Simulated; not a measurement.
**Band-structure calculation, with input and output: PdPt3Si**

System: PdPt3Si (Pm-3m, 5 atoms in the cell).
Method: DFT PBE, scalar-relativistic, plane waves, PAW, no spin polarisation.

The structure was made by a generator, so it may or may not be a known phase.

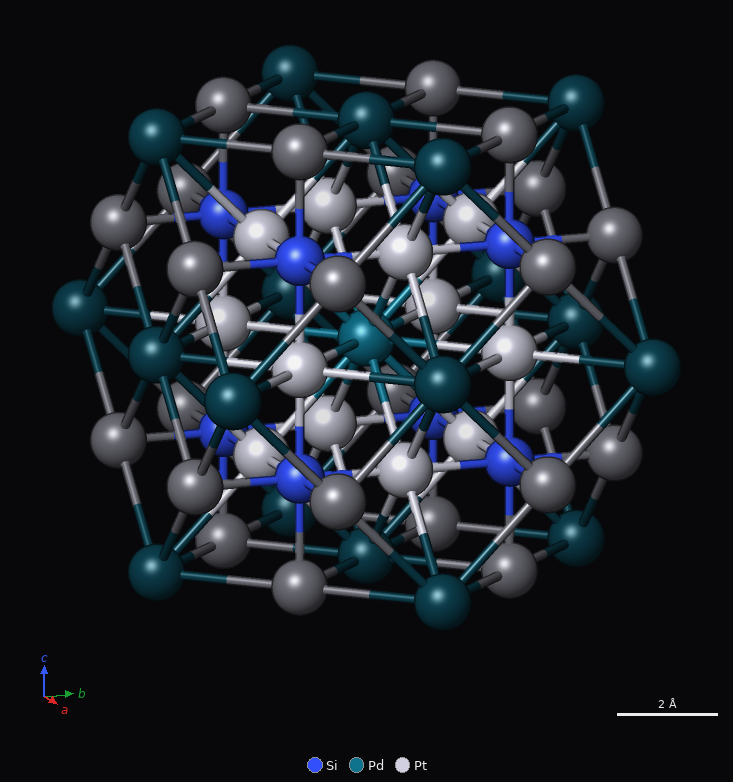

*The input geometry (ball-and-stick view of the cell of the calculation, seen slightly off an axis; neighbours outside the cell are drawn fainter).*

Input file
```yaml
crystal:
  lattice:
    - [4.4880056507, 0.0, 0.0]
    - [0.0, 4.4880056507, 0.0]
    - [0.0, 0.0, 4.4880056507]
  atoms:
    - { symbol: Si, position: [0.0, 0.0, 0.0] }
    - { symbol: Pd, position: [0.5, 0.5, 0.5] }
    - { symbol: Pt, position: [0.0, 0.0, 0.5] }
    - { symbol: Pt, position: [0.0, 0.5, 0.0] }
    - { symbol: Pt, position: [0.5, 0.0, 0.0] }
basis:
  ecutwfc: 420
kpoints:
  mp_grid: { grid: [8, 8, 8] }
  band_path:
    path:
      - [[0.0, 0.0, 0.0], [0.0, 0.5, 0.0], [0.5, 0.5, 0.0], [0.0, 0.0, 0.0], [0.5, 0.5, 0.5], [0.0, 0.5, 0.0]]
      - [[0.5, 0.5, 0.5], [0.5, 0.5, 0.0]]
    npoints: 14
hamiltonian:
  xc: pbe
scf:
  occupations: { method: gaussian, width: 0.1 }
  n_extra_bands: 12
output:
  forces: true
  stress: true
  eigenvalues: true
  populations: true
  dos: { projected: true, de: 0.02, nscf_kmesh: { grid: [10, 10, 10] } }
  bader: true
  write_density: true
  write_potential: true
  elf: true
  volumetric_format: npy
```

Run on 1 thread of Intel Xeon (Granite Rapids), 32 GiB of memory available, shared host.

Launched with:
```bash
dft run input.yaml --threads 1 --pin off --max-ram 2560MiB --backend cpu --events-out ev --progress --plain --runs-dir out
```

Output
```
scf.n_extra_bands = 12 over 38 filled bands (N_el = 76.0): the run solves 50 bands
Engine: dft, x86_64-unknown-linux-gnu
Pseudopotentials: kind: paw
Pseudopotential: Si, paw, valence charge 4, recommended cutoff 420 eV (normal), Si.paw
Pseudopotential: Pd, paw, valence charge 18, recommended cutoff 420 eV (normal), Pd.paw
Pseudopotential: Pt, paw, valence charge 18, recommended cutoff 420 eV (normal), Pt.paw
Functional definition: PBE
  parameter kappa = 0.804
  parameter beta = 0.06672455060314922
  exchange = pbe_x(kappa = kappa, mu = beta*pi^2/3)
  correlation = pbe_c(beta = beta)
Crystal: 5 atoms, lattice volume = 90.398 Å³
Basis set: ecut = 420 eV, 1791 PW (Γ), exchange–correlation on 60×60×60 points (8 copies of the dense FFT grid, shifted against one another)
Bands: 50, of which v1, the nominal top of the filled ones, is band 38 counted from 1 (37 counted from 0)
Symmetry: 48 space group operations
Space group: Pm-3m (ITA 221), of the structure as read, at distance tolerance 4.5e-5 Å
k-points: 35 of 512
Non-local potential: Si, projectors of the file, l = 0: 2, l = 1: 2, l = 2: 2
Non-local potential: Pd, projectors of the file, l = 0: 2, l = 1: 2, l = 2: 2, l = 3: 1
Non-local potential: Pt, projectors of the file, l = 0: 3, l = 1: 2, l = 2: 2, l = 3: 1
PAW form: soft (Blöchl's): semilocal exchange-correlation on the pseudo side does not see the compensation charge
PAW one-centre angular grid: Si, 110 points (default); XC on 64 Gauss nodes
PAW one-centre angular grid: Pd, 590 points (default); XC on 64 Gauss nodes
PAW one-centre angular grid: Pt, 590 points (default); XC on 64 Gauss nodes
Initial density: superposition of atomic densities (neutral atoms: chi_scale 0, normalization atom), corrected by the library's trained network
Initial wavefunctions: pseudopotential atomic-orbital guess
Functional: x = pbe(κ = 0.804, μ = 0.2195149727645171), c = pbe(β = 0.06672455060314922)
SCF iter   1: F=—  HF=-45176.354639 eV  |F-HF|=—  |Δ(HF+E_count)|=         —  Δρ=1.66e-2  dr2=5.41e-1  ethr=1.77e-3  ⟨swp⟩=5.6  Hψ=6867  notcnv=0  defer=58
preconditioner: auto → Kerker (q_TF=auto, 2.651 Å⁻¹)  [metal: Δε(μ)=0.026 eV  Ē_g=9.313 eV  σ=0.100 eV  W_gap=0.15  n_scr=26 (ndim 8)  ℏωp=25.9 eV  f_vac=0.000  D(μ)=2.30/eV (n_scr^D=18)]
SCF iter   2: F=—  HF=-45176.319890 eV  |F-HF|=—  |Δ(HF+E_count)|=   3.47e-2  Δρ=6.60e-3  dr2=1.15e-1  ethr=7.12e-4  ⟨swp⟩=1.0  Hψ=2030  notcnv=0  defer=81
SCF iter   3: F=—  HF=-45176.309750 eV  |F-HF|=—  |Δ(HF+E_count)|=   1.01e-2  Δρ=1.79e-3  dr2=2.49e-3  ethr=1.51e-4  ⟨swp⟩=1.0  Hψ=1588  notcnv=0  defer=81
SCF iter   4: F=—  HF=-45176.309332 eV  |F-HF|=—  |Δ(HF+E_count)|=   4.18e-4  Δρ=6.63e-4  dr2=1.21e-3  ethr=3.28e-6  ⟨swp⟩=2.1  Hψ=2478  notcnv=0  defer=81
SCF iter   5: F=—  HF=-45176.309236 eV  |F-HF|=—  |Δ(HF+E_count)|=   9.60e-5  Δρ=1.71e-4  dr2=3.67e-5  ethr=1.60e-6  ⟨swp⟩=1.0  Hψ=1588  notcnv=0  defer=81
SCF iter   6: F=—  HF=-45176.309341 eV  |F-HF|=—  |Δ(HF+E_count)|=   1.05e-4  Δρ=4.82e-5  dr2=3.89e-6  ethr=4.82e-8  ⟨swp⟩=2.1  Hψ=1876  notcnv=0  defer=81
SCF iter   7: F=—  HF=-45176.309341 eV  |F-HF|=—  |Δ(HF+E_count)|=   3.16e-8  Δρ=1.74e-5  dr2=5.32e-7  ethr=5.12e-9  ⟨swp⟩=1.2  Hψ=1597  notcnv=0  defer=81
SCF iter   8: F=-45176.309341 eV  HF=-45176.309341 eV  |F-HF|=1.94e-9  |Δ(HF+E_count)|=   1.79e-8  Δρ=3.29e-6  dr2=1.41e-8  ethr=1.32e-10  ⟨swp⟩=13.5  Hψ=10888  notcnv=0
SCF 1 converged in 8 iterations: F = -45176.309341 eV  dr2 = 1.41e-8
  greatest PAW one-centre occupation: 1.000 electrons in one spin orbital (limit 2), on the Pt atom at site 2 (counted from 0), in its partial waves of l = 0
```

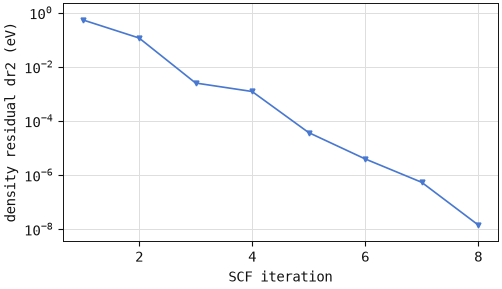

*Convergence of the self-consistent field: density residual dr2 against the SCF iteration.*

The residual falls at every step.

```
NSCF: frozen V_eff on 86 k-points
NSCF: frozen V_eff on 56 k-points
SCF converged after 8 iterations
Free energy (F): -45176.309341 eV
Harris-Foulkes:  -45176.309341 eV  (|F-HF|=1.94e-9)
Internal energy: -45176.285657 eV  (E = F + TS)
E sigma→0 (E₀):  -45176.297499 eV
Entropy (-TS):   -0.023684 eV (-4.737 meV/atom)
Fermi energy:    15.197683 eV
--- Per-component energies (eV) ---
  E_band       = -959.468538
  E_kinetic    = 2472.114864
  E_local      = -8095.096921  (includes V_loc(G=0)·N_el)
  E_nonlocal   = 849.147189
  E_hartree    = 3089.475546
  E_xc         = -1006.882647
  E_vxc        = -1163.276586  (∫ρ·V_xc dr)
  E_paw        = -32628.134540  (= ΣΔE_a)
  E_vpaw       = -1201.315119  (= ΣTr[D̂ρ^β])
  E_aug_tail   = 0.000804  (compensation charges beyond the density's cutoff)
  E_ewald      = -9856.909953
  E_smearing   = -0.023684  (= −TS)
  E_closure    = 0.000000  (closes the sum)
  Σ components = -45176.309341   (vs F -45176.309341, Δ=0.00e0)
--- Forces (eV/Å), atoms counted from 1 ---
  atom   1  Si    -0.00000000     0.00000000    -0.00000000
  atom   2  Pd     0.00000000     0.00000000     0.00000000
  atom   3  Pt     0.00000000    -0.00000000     0.00000000
  atom   4  Pt     0.00000000     0.00000000     0.00000000
  atom   5  Pt    -0.00000000    -0.00000000     0.00000000
  max |Σ_I F_I| component: 1.75e-28 eV/Å
--- Stress (GPa, compression-positive) ---
        0.042146       0.000000       0.000000
        0.000000       0.042146       0.000000
        0.000000       0.000000       0.042146
  P = ⅓ Tr σ = 0.0421 GPa (0.421 kbar)
--- Band table (eV; the first three rows and the last of 35) ---
  k-point 0: bands = ["-82.7011", "-82.6972", "-82.6972", "-67.7088", "-37.4297", "-37.4297", "-37.4297", "-36.7449", "-36.7449", "-36.7449", "-36.7376", "-36.7376", "-36.7376", "-33.4573", "-33.4573", "-33.4573", "3.4795", "9.8334", "10.3975", "10.3975", "10.3975", "11.3293", "11.3293", "12.0164", "12.0164", "12.8301", "12.8301", "12.8301", "13.5631", "13.5631", "13.5631", "14.3048", "14.3048", "14.3048", "14.6931", "14.7082", "14.7082", "15.2019", "15.2019", "15.2019", "18.6939", "18.6939", "20.7536", "21.1125", "21.1125", "21.1125", "24.4070", "24.4070", "24.4070", "26.9963"]
  k-point 1: bands = ["-82.7010", "-82.6973", "-82.6972", "-67.7088", "-37.4299", "-37.4295", "-37.4295", "-36.7452", "-36.7447", "-36.7447", "-36.7380", "-36.7380", "-36.7377", "-33.4574", "-33.4574", "-33.4574", "3.5894", "9.9322", "10.4269", "10.4442", "10.4442", "11.2000", "11.4293", "11.5334", "12.0236", "12.7819", "12.8420", "12.8420", "13.1130", "13.1130", "13.6488", "14.3049", "14.6065", "14.6993", "14.7247", "14.7247", "14.7419", "15.2023", "15.2060", "15.2060", "18.5690", "18.9421", "20.3723", "21.2470", "21.2470", "21.6532", "24.2176", "24.3256", "24.3256", "27.4346"]
  k-point 2: bands = ["-82.7006", "-82.6976", "-82.6972", "-67.7088", "-37.4306", "-37.4292", "-37.4292", "-36.7459", "-36.7441", "-36.7441", "-36.7389", "-36.7389", "-36.7378", "-33.4577", "-33.4574", "-33.4574", "3.8878", "9.9546", "10.4346", "10.5030", "10.5827", "10.5827", "11.5078", "11.7080", "12.0414", "12.3836", "12.3836", "12.6612", "13.0642", "13.0642", "13.4946", "14.3053", "14.3498", "14.6259", "14.6259", "14.6728", "14.6791", "15.2032", "15.7944", "15.7944", "18.2840", "19.3709", "20.0024", "21.4724", "21.4724", "22.8547", "23.8782", "24.2595", "24.2595", "28.1674"]
  k-point 34: bands = ["-82.6982", "-82.6982", "-82.6982", "-67.7087", "-37.4978", "-37.3980", "-37.3980", "-36.7713", "-36.7713", "-36.7713", "-36.7138", "-36.7138", "-36.7138", "-33.4575", "-33.4575", "-33.4575", "7.4758", "7.8740", "7.8740", "7.8740", "11.1938", "11.7876", "11.7876", "11.7876", "12.2935", "12.2935", "12.2935", "13.2931", "13.2931", "14.3794", "14.3794", "14.3794", "14.4227", "14.4227", "14.4227", "15.0018", "15.0018", "15.4374", "15.4374", "15.4374", "17.0412", "17.0412", "17.0412", "20.0899", "25.2100", "25.2100", "25.4716", "25.4716", "25.4716", "26.1718"]
--- Löwdin populations: 5 sites ---
  site symbol       q [e]
     0     Si      4.1920
     1     Pd     17.3908
     2     Pt     17.9047
     3     Pt     17.9047
     4     Pt     17.9047
  spilling = 0.009253 (of n_electrons = 76.000000)
--- Bader charges: 5 sites ---
  site symbol  charge [e]  shift [e]
     0     Si      1.8809     0.0446
     1     Pd      0.1226     0.0000
     2     Pt     -0.6678     0.0149
     3     Pt     -0.6678     0.0149
     4     Pt     -0.6678     0.0149
  estimated error of the sums over rays = 4.5e-4 e
```

File bader_charges.tsv
```
# site	symbol	x_ang	y_ang	z_ang	partial_charge_e	electrons	volume_ang3	relative_density_drop	shared_charge_e	partial_wave_shift_e
# quadrature_error_electrons = 4.5e-4
0	Si	0.0000	0.0000	0.0000	1.88089	12.11911	5.96	-	1.88089	0.04455
1	Pd	2.2440	2.2440	2.2440	0.12256	45.87744	19.88	-	0.12256	0.00000
2	Pt	0.0000	0.0000	2.2440	-0.66781	78.66781	21.52	-	-0.66781	0.01485
3	Pt	0.0000	2.2440	0.0000	-0.66782	78.66782	21.52	-	-0.66782	0.01485
4	Pt	2.2440	0.0000	0.0000	-0.66782	78.66782	21.52	-	-0.66782	0.01485
```

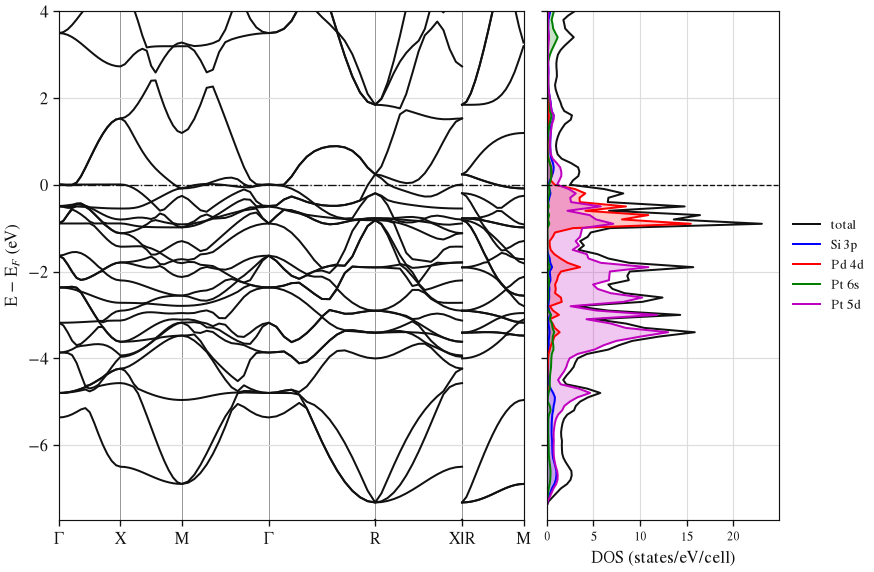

*Band structure along Γ–X–M–Γ–R–X|R–M and density of states (projected on Löwdin-orthogonalised atomic shells), with energies from the Fermi level.*

Bands cross the Fermi level: a metal at this level of theory.

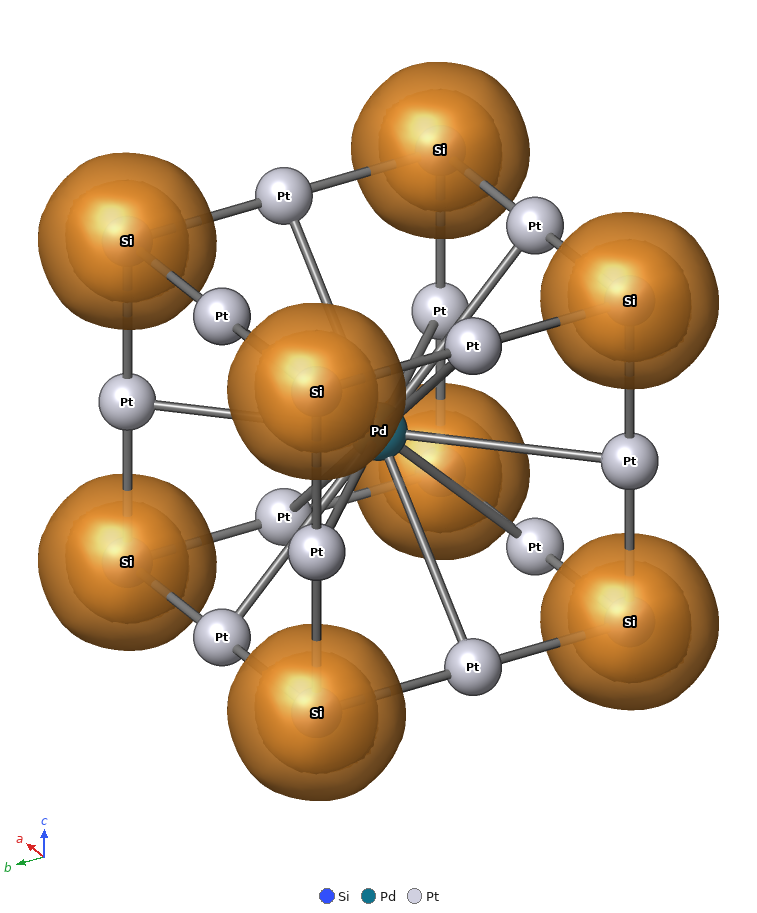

*Isosurface of the electron localisation function at 0.5 (orange), seen at an oblique angle. Core shells and regions of very low density are left out. Sticks mark near contacts. The outline is the cell set on symmetry axes.*

Profiles from the grid: Si–Pt (2.24 Å): the ELF is about 0.45 at the midpoint. Pd–Pt (3.17 Å): the ELF is about 0.15 at the midpoint; no shared electron pair. In a PAW calculation such maps are meaningful between the atoms, not at the nuclei.

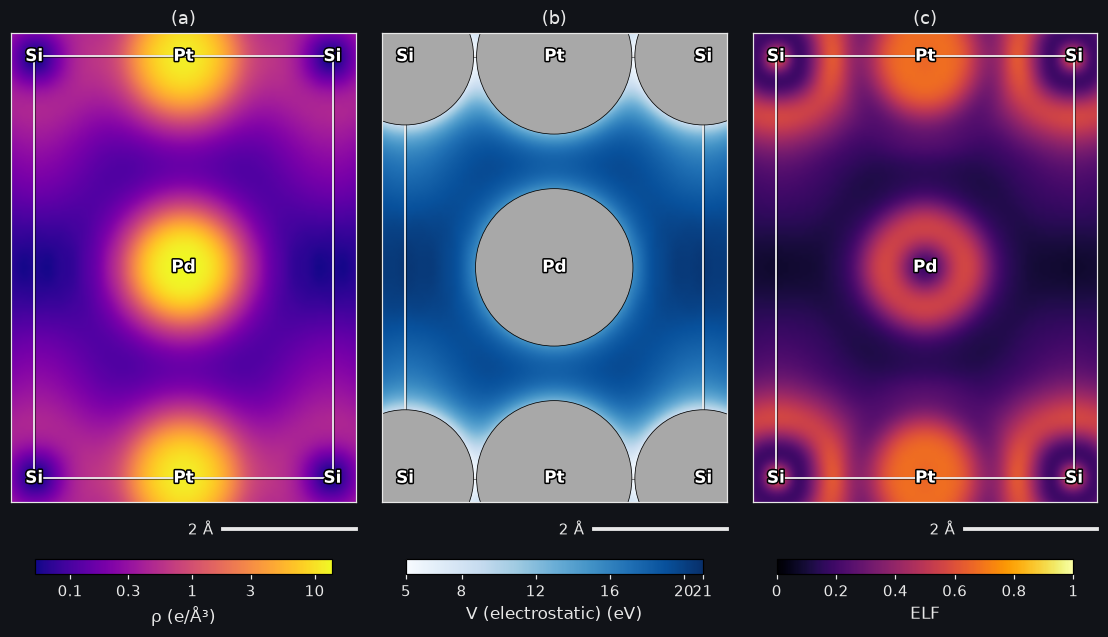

*(a) valence pseudo-density; (b) electrostatic potential energy of an electron; (c) electron localisation function on the (110) plane of the conventional cell. Grey discs, where drawn, cover atomic cores.*

The section cuts through Si, Pd and Pt sites. Si–Pt (2.24 Å): ρ is about 0.76 e/Å³ halfway; the ELF is about 0.45 at the midpoint. Pd–Pt (3.17 Å): ρ is about 0.16 e/Å³ halfway; the ELF is about 0.15 at the midpoint (no shared electron pair). Away from the nuclei the density in this plane falls to 0.06 e/Å³ at its lowest. The strong features right at Pd and Pt lie inside the PAW spheres (semicore, d or f shells) and say nothing about bonding. Outside the cores the potential energy rises away from the atoms and is highest about 2.2 Å from the nearest atoms; outside the discs it spans about 15 eV, and its zero is arbitrary.

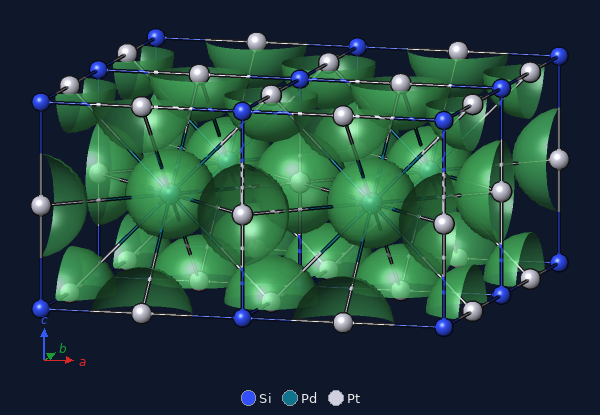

*Isosurface of the valence electron density at 0.8 e/Å³ (green), seen slightly off an axis. Sticks mark near contacts. The outline is the cell set on symmetry axes.*

At this value the density breaks into separate islands; it holds about 75 % of the electrons treated as valence (semicore included). It is pinched off along the Si–Pt (2.24 Å) and Pd–Pt (3.17 Å) contacts. On the grid the lowest density along these lines, outside the cores, is 0.53 e/Å³ (Si–Pt, 2.24 Å) and 0.16 e/Å³ (Pd–Pt, 3.17 Å).

Results in brief

- outcome: converged
- space group (tolerance 0.01 Å): Pm-3m (221)
- electrons treated: 76
- free energy: −45176.3093 eV
- Fermi energy: 15.198 eV
- gap on the k-point mesh: none (metallic)
- pressure: 0.04 GPa
- largest force (length of the vector): under 0.001 eV/Å
- wall time: 42 s
- peak memory: 0.55 GiB

Spin–orbit coupling is left out, which matters for Pt.
